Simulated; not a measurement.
**CHAlN (doublet): PBE, BLYP, r2SCAN, B97M-V, PBE0, B3LYP, wB97M-V, B2PLYP over vertical spin and charge gaps, def2-QZVPP**

How well do these functionals follow the top wave-function level for CHAlN (doublet) over vertical spin and charge gaps?

The runs use an electronic-structure code, Gaussian basis; def2-QZVPP, all electrons in the functionals, frozen cores in the correlation of double hybrids and RPA.

The runs, in order: PBE, BLYP, r2SCAN, B97M-V, PBE0, B3LYP, wB97M-V, B2PLYP, at charge 0, doublet; charge 0, quartet; charge 1, singlet; charge 1, triplet.

2 further runs of the same task are left out: 2 set aside as unsound or not needed.

**1. The geometry**

The geometry is a PBE0/def2-TZVP stationary point (not a proven minimum).

4 atoms, charge 0, spin multiplicity 2.

Atoms are counted from 1 here; the program's logs count them from 0.

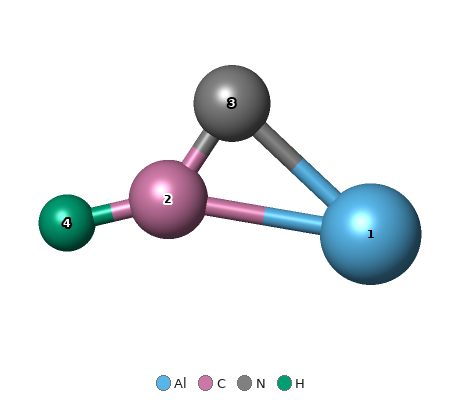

The geometry (aluminium blue, carbon pink, nitrogen grey, hydrogen teal); atoms are numbered from 1 in the order of the file.

No dispersion term is added; B97M-V, wB97M-V hold VV10 nonlocal correlation. B3LYP takes the VWN-RPA correlation.

The geometry shown and the zero of energy belong to the point charge 0, doublet. The yardstick, UCCSD(T), and other wave-function levels (R restricted, U unrestricted, valence and pair active spaces) come from earlier runs.

**2. PBE, charge 0, doublet**

File in.yaml:

```yaml
crystal:
  periodic: [false, false, false]
  atoms:
    - {symbol: Al, position_ang: [0.000000, 0.105264, 1.006952]}
    - {symbol: C, position_ang: [0.000000, 0.485411, -1.119862]}
    - {symbol: N, position_ang: [0.000000, -0.696891, -0.832779]}
    - {symbol: H, position_ang: [0.000000, 1.082252, -2.038110]}
basis:
  gaussian: {orbitals: "def2-QZVPP.json"}
magnetization: {spin_polarized: true, initial_magnetization: 1}
hamiltonian: {xc: {name: PBE}}
output: {orbitals: {seedname: orbitals}}
```

Started as:

```bash
$ dft run in.yaml --threads 1 --pin off --events-out ev --progress --plain --max-ram 2393MiB
```

What it wrote, cut to the lines that bear on the results:

```text
Functional definition: PBE
  name "PBE"
  cite "Perdew, Burke & Ernzerhof, Phys. Rev. Lett. 77, 3865 (1996) doi:10.1103/PhysRevLett.77.3865"
  parent pbe
[...]
750 factors; their error is unknown
[...]
mean field -9132.90933135 eV, -335.6282274187 hartree, gradient 7.4e-5 eV, S^2 0.753412; 1 other end points of the search recorded, 0 dependent functions left out
reference -9132.90937140 eV, -335.6282288905 hartree; 14, 13 occupied and 200, 201 virtual orbitals, 750 factors
Total energy: -9132.90937140 eV, -335.6282288905 hartree
```

Run time: 10 s. Hardware: 1 thread of Arm Neoverse V2, shared host; peak memory 0.38 GiB.

From the report: ⟨S²⟩ of the determinant 0.753 (pure doublet: 0.75).

**3. PBE, charge 0, quartet**

in.yaml: that of step 2 with these lines changed.

```diff
@@ -9,3 +9,3 @@
   gaussian: {orbitals: "def2-QZVPP.json"}
-magnetization: {spin_polarized: true, initial_magnetization: 1}
+magnetization: {spin_polarized: true, initial_magnetization: 3}
 hamiltonian: {xc: {name: PBE}}
```

The command is unchanged.

What it wrote, cut to the lines that bear on the results:

```text
Functional definition: PBE
  name "PBE"
  cite "Perdew, Burke & Ernzerhof, Phys. Rev. Lett. 77, 3865 (1996) doi:10.1103/PhysRevLett.77.3865"
  parent pbe
[...]
750 factors; their error is unknown
[...]
mean field -9130.33500450 eV, -335.5336226522 hartree, gradient 2.7e-5 eV, S^2 3.751999; 4 other end points of the search recorded, 0 dependent functions left out
reference -9130.33505416 eV, -335.5336244768 hartree; 15, 12 occupied and 199, 202 virtual orbitals, 750 factors
Total energy: -9130.33505416 eV, -335.5336244768 hartree
```

Run time: 18 s. Hardware: 1 thread of Arm Neoverse V2, shared host; peak memory 0.41 GiB.

From the report: ⟨S²⟩ of the determinant 3.752 (pure quartet: 3.75).

From charge 0, doublet: +2.574 eV.

**4. PBE, charge 1, singlet**

in.yaml: that of step 3 with these lines changed.

```diff
@@ -9,3 +9,4 @@
   gaussian: {orbitals: "def2-QZVPP.json"}
-magnetization: {spin_polarized: true, initial_magnetization: 3}
+total_charge: 1
+magnetization: {spin_polarized: true, initial_magnetization: 0}
 hamiltonian: {xc: {name: PBE}}
```

Launched as before.

What it wrote, cut to the lines that bear on the results:

```text
Functional definition: PBE
  name "PBE"
  cite "Perdew, Burke & Ernzerhof, Phys. Rev. Lett. 77, 3865 (1996) doi:10.1103/PhysRevLett.77.3865"
  parent pbe
[...]
750 factors; their error is unknown
[...]
mean field -9124.91379190 eV, -335.3343967637 hartree, gradient 1.7e-5 eV, S^2 0.406089; 7 other end points of the search recorded, 0 dependent functions left out
reference -9124.91383037 eV, -335.3343981772 hartree; 13, 13 occupied and 201, 201 virtual orbitals, 750 factors
Total energy: -9124.91383037 eV, -335.3343981772 hartree
```

Wall time 32 s (1 thread of Arm Neoverse V2, shared host); peak memory 0.49 GiB.

From the report: ⟨S²⟩ of the determinant 0.406 (pure singlet: 0.00).

From charge 0, doublet: +7.996 eV.

**5. PBE, charge 1, triplet**

in.yaml: that of step 4 with these lines changed.

```diff
@@ -10,3 +10,3 @@
 total_charge: 1
-magnetization: {spin_polarized: true, initial_magnetization: 0}
+magnetization: {spin_polarized: true, initial_magnetization: 2}
 hamiltonian: {xc: {name: PBE}}
```

Same command.

What it wrote, cut to the lines that bear on the results:

```text
Functional definition: PBE
  name "PBE"
  cite "Perdew, Burke & Ernzerhof, Phys. Rev. Lett. 77, 3865 (1996) doi:10.1103/PhysRevLett.77.3865"
  parent pbe
[...]
750 factors; their error is unknown
[...]
mean field -9124.36549153 eV, -335.3142470966 hartree, gradient 2.9e-5 eV, S^2 2.002592; 2 other end points of the search recorded, 0 dependent functions left out
reference -9124.36553675 eV, -335.3142487583 hartree; 14, 12 occupied and 200, 202 virtual orbitals, 750 factors
Total energy: -9124.36553675 eV, -335.3142487583 hartree
```

Run time: 14 s. Hardware: 1 thread of Arm Neoverse V2, shared host; peak memory 0.4 GiB.

From the report: ⟨S²⟩ of the determinant 2.003 (pure triplet: 2.00).

From charge 0, doublet: +8.544 eV.

**6. BLYP, charge 0, doublet**

in.yaml: that of step 5 with these lines changed.

```diff
@@ -9,5 +9,3 @@
   gaussian: {orbitals: "def2-QZVPP.json"}
-total_charge: 1
-magnetization: {spin_polarized: true, initial_magnetization: 2}
-hamiltonian: {xc: {name: PBE}}
-output: {orbitals: {seedname: orbitals}}
+magnetization: {spin_polarized: true, initial_magnetization: 1}
+hamiltonian: {xc: {name: BLYP}}
```

The command is unchanged.

What it wrote, cut to the lines that bear on the results:

```text
Functional definition: BLYP
  name "BLYP"
  cite "Becke, Phys. Rev. A 38, 3098 (1988) doi:10.1103/PhysRevA.38.3098"
  cite "Lee, Yang & Parr, Phys. Rev. B 37, 785 (1988) doi:10.1103/PhysRevB.37.785"
[...]
750 factors; their error is unknown
[...]
mean field -9139.32128493 eV, -335.8638623669 hartree, gradient 2.9e-5 eV, S^2 0.752778; 1 other end points of the search recorded, 0 dependent functions left out
reference -9139.32156676 eV, -335.8638727238 hartree; 14, 13 occupied and 200, 201 virtual orbitals, 750 factors
Total energy: -9139.32156676 eV, -335.8638727238 hartree
```

Run time: 11 s. Hardware: 1 thread of Arm Neoverse V2, shared host; peak memory 0.38 GiB.

From the report: ⟨S²⟩ of the determinant 0.753 (pure doublet: 0.75).

**7. BLYP, charge 0, quartet**

in.yaml: that of step 6 with these lines changed.

```diff
@@ -9,3 +9,3 @@
   gaussian: {orbitals: "def2-QZVPP.json"}
-magnetization: {spin_polarized: true, initial_magnetization: 1}
+magnetization: {spin_polarized: true, initial_magnetization: 3}
 hamiltonian: {xc: {name: BLYP}}
```

The command is unchanged.

What it wrote, cut to the lines that bear on the results:

```text
Functional definition: BLYP
  name "BLYP"
  cite "Becke, Phys. Rev. A 38, 3098 (1988) doi:10.1103/PhysRevA.38.3098"
  cite "Lee, Yang & Parr, Phys. Rev. B 37, 785 (1988) doi:10.1103/PhysRevB.37.785"
[...]
750 factors; their error is unknown
[...]
mean field -9136.49896885 eV, -335.7601441638 hartree, gradient 4.3e-5 eV, S^2 3.752242; 6 other end points of the search recorded, 0 dependent functions left out
reference -9136.49925674 eV, -335.7601547436 hartree; 15, 12 occupied and 199, 202 virtual orbitals, 750 factors
Total energy: -9136.49925674 eV, -335.7601547436 hartree
```

Run time: 23 s. Hardware: 1 thread of Arm Neoverse V2, shared host; peak memory 0.46 GiB.

From the report: ⟨S²⟩ of the determinant 3.752 (pure quartet: 3.75).

From charge 0, doublet: +2.822 eV.

**8. BLYP, charge 1, singlet**

in.yaml: that of step 7 with these lines changed.

```diff
@@ -9,3 +9,4 @@
   gaussian: {orbitals: "def2-QZVPP.json"}
-magnetization: {spin_polarized: true, initial_magnetization: 3}
+total_charge: 1
+magnetization: {spin_polarized: true, initial_magnetization: 0}
 hamiltonian: {xc: {name: BLYP}}
```

Launched as before.

What it wrote, cut to the lines that bear on the results:

```text
Functional definition: BLYP
  name "BLYP"
  cite "Becke, Phys. Rev. A 38, 3098 (1988) doi:10.1103/PhysRevA.38.3098"
  cite "Lee, Yang & Parr, Phys. Rev. B 37, 785 (1988) doi:10.1103/PhysRevB.37.785"
[...]
750 factors; their error is unknown
[...]
mean field -9131.46705257 eV, -335.5752246514 hartree, gradient 1.7e-5 eV, S^2 0.334986; 7 other end points of the search recorded, 0 dependent functions left out
reference -9131.46732954 eV, -335.5752348296 hartree; 13, 13 occupied and 201, 201 virtual orbitals, 750 factors
Total energy: -9131.46732954 eV, -335.5752348296 hartree
```

It took 32 s on 1 thread of Arm Neoverse V2, shared host; peak memory 0.49 GiB.

From the report: ⟨S²⟩ of the determinant 0.335 (pure singlet: 0.00).

From charge 0, doublet: +7.854 eV.

**9. BLYP, charge 1, triplet**

in.yaml: that of step 8 with these lines changed.

```diff
@@ -10,3 +10,3 @@
 total_charge: 1
-magnetization: {spin_polarized: true, initial_magnetization: 0}
+magnetization: {spin_polarized: true, initial_magnetization: 2}
 hamiltonian: {xc: {name: BLYP}}
```

The command is unchanged.

What it wrote, cut to the lines that bear on the results:

```text
Functional definition: BLYP
  name "BLYP"
  cite "Becke, Phys. Rev. A 38, 3098 (1988) doi:10.1103/PhysRevA.38.3098"
  cite "Lee, Yang & Parr, Phys. Rev. B 37, 785 (1988) doi:10.1103/PhysRevB.37.785"
[...]
750 factors; their error is unknown
[...]
mean field -9130.79411575 eV, -335.5504946793 hartree, gradient 3.9e-5 eV, S^2 2.002606; 2 other end points of the search recorded, 0 dependent functions left out
reference -9130.79441190 eV, -335.5505055628 hartree; 14, 12 occupied and 200, 202 virtual orbitals, 750 factors
Total energy: -9130.79441190 eV, -335.5505055628 hartree
```

It took 16 s on 1 thread of Arm Neoverse V2, shared host; peak memory 0.4 GiB.

From the report: ⟨S²⟩ of the determinant 2.003 (pure triplet: 2.00).

From charge 0, doublet: +8.527 eV.

**10. r2SCAN, charge 0, doublet**

in.yaml: that of step 9 with these lines changed.

```diff
@@ -9,4 +9,3 @@
   gaussian: {orbitals: "def2-QZVPP.json"}
-total_charge: 1
-magnetization: {spin_polarized: true, initial_magnetization: 2}
-hamiltonian: {xc: {name: BLYP}}
+magnetization: {spin_polarized: true, initial_magnetization: 1}
+hamiltonian: {xc: {name: r2SCAN}}
```

Same command.

What it wrote, cut to the lines that bear on the results:

```text
Functional definition: r2SCAN
  name "r2SCAN"
  cite "Furness, Kaplan, Ning, Perdew & Sun, J. Phys. Chem. Lett. 11, 8208 (2020) doi:10.1021/acs.jpclett.0c02405"
  cite "Furness, Kaplan, Ning, Perdew & Sun, J. Phys. Chem. Lett. 11, 9248 (2020) doi:10.1021/acs.jpclett.0c03077"
  parent r2scan
[...]
750 factors; their error is unknown
[...]
mean field -9137.29753585 eV, -335.7894909599 hartree, gradient 2.2e-5 eV, S^2 0.758673; 1 other end points of the search recorded, 0 dependent functions left out
reference -9137.29755404 eV, -335.7894916283 hartree; 14, 13 occupied and 200, 201 virtual orbitals, 750 factors
Total energy: -9137.29755404 eV, -335.7894916283 hartree
```

Wall time 17 s (1 thread of Arm Neoverse V2, shared host); peak memory 0.43 GiB.

From the report: ⟨S²⟩ of the determinant 0.759 (pure doublet: 0.75).

**11. r2SCAN, charge 0, quartet**

in.yaml: that of step 10 with these lines changed.

```diff
@@ -9,3 +9,3 @@
   gaussian: {orbitals: "def2-QZVPP.json"}
-magnetization: {spin_polarized: true, initial_magnetization: 1}
+magnetization: {spin_polarized: true, initial_magnetization: 3}
 hamiltonian: {xc: {name: r2SCAN}}
```

Launched as before.

What it wrote, cut to the lines that bear on the results:

```text
Functional definition: r2SCAN
  name "r2SCAN"
  cite "Furness, Kaplan, Ning, Perdew & Sun, J. Phys. Chem. Lett. 11, 8208 (2020) doi:10.1021/acs.jpclett.0c02405"
  cite "Furness, Kaplan, Ning, Perdew & Sun, J. Phys. Chem. Lett. 11, 9248 (2020) doi:10.1021/acs.jpclett.0c03077"
  parent r2scan
[...]
750 factors; their error is unknown
[...]
mean field -9134.98667680 eV, -335.7045684561 hartree, gradient 2.6e-5 eV, S^2 3.755074; 4 other end points of the search recorded, 0 dependent functions left out
reference -9134.98669998 eV, -335.7045693080 hartree; 15, 12 occupied and 199, 202 virtual orbitals, 750 factors
Total energy: -9134.98669998 eV, -335.7045693080 hartree
```

It took 34 s on 1 thread of Arm Neoverse V2, shared host; peak memory 0.46 GiB.

From the report: ⟨S²⟩ of the determinant 3.755 (pure quartet: 3.75).

From charge 0, doublet: +2.311 eV.

**12. r2SCAN, charge 1, singlet**

in.yaml: that of step 11 with these lines changed.

```diff
@@ -9,3 +9,4 @@
   gaussian: {orbitals: "def2-QZVPP.json"}
-magnetization: {spin_polarized: true, initial_magnetization: 3}
+total_charge: 1
+magnetization: {spin_polarized: true, initial_magnetization: 0}
 hamiltonian: {xc: {name: r2SCAN}}
```

Same command.

What it wrote, cut to the lines that bear on the results:

```text
Functional definition: r2SCAN
  name "r2SCAN"
  cite "Furness, Kaplan, Ning, Perdew & Sun, J. Phys. Chem. Lett. 11, 8208 (2020) doi:10.1021/acs.jpclett.0c02405"
  cite "Furness, Kaplan, Ning, Perdew & Sun, J. Phys. Chem. Lett. 11, 9248 (2020) doi:10.1021/acs.jpclett.0c03077"
  parent r2scan
[...]
750 factors; their error is unknown
[...]
mean field -9129.25719244 eV, -335.4940137893 hartree, gradient 2.3e-5 eV, S^2 0.609302; 6 other end points of the search recorded, 0 dependent functions left out
reference -9129.25720717 eV, -335.4940143305 hartree; 13, 13 occupied and 201, 201 virtual orbitals, 750 factors
Total energy: -9129.25720717 eV, -335.4940143305 hartree
```

It took 56 s on 1 thread of Arm Neoverse V2, shared host; peak memory 0.51 GiB.

From the report: ⟨S²⟩ of the determinant 0.609 (pure singlet: 0.00). The determinant is far from a pure spin state, so its energy mixes those of several spin states (harmless only where they are near-degenerate, as at dissociation).

From charge 0, doublet: +8.040 eV.

**13. r2SCAN, charge 1, triplet**

in.yaml: that of step 12 with these lines changed.

```diff
@@ -10,3 +10,3 @@
 total_charge: 1
-magnetization: {spin_polarized: true, initial_magnetization: 0}
+magnetization: {spin_polarized: true, initial_magnetization: 2}
 hamiltonian: {xc: {name: r2SCAN}}
```

Launched as before.

What it wrote, cut to the lines that bear on the results:

```text
Functional definition: r2SCAN
  name "r2SCAN"
  cite "Furness, Kaplan, Ning, Perdew & Sun, J. Phys. Chem. Lett. 11, 8208 (2020) doi:10.1021/acs.jpclett.0c02405"
  cite "Furness, Kaplan, Ning, Perdew & Sun, J. Phys. Chem. Lett. 11, 9248 (2020) doi:10.1021/acs.jpclett.0c03077"
  parent r2scan
[...]
750 factors; their error is unknown
[...]
mean field -9128.94312983 eV, -335.4824722013 hartree, gradient 2.7e-5 eV, S^2 2.005990; 2 other end points of the search recorded, 0 dependent functions left out
reference -9128.94314500 eV, -335.4824727589 hartree; 14, 12 occupied and 200, 202 virtual orbitals, 750 factors
Total energy: -9128.94314500 eV, -335.4824727589 hartree
```

Run time: 30 s. Hardware: 1 thread of Arm Neoverse V2, shared host; peak memory 0.45 GiB.

From the report: ⟨S²⟩ of the determinant 2.006 (pure triplet: 2.00).

From charge 0, doublet: +8.354 eV.

(Part 1 of 3 ends here.)
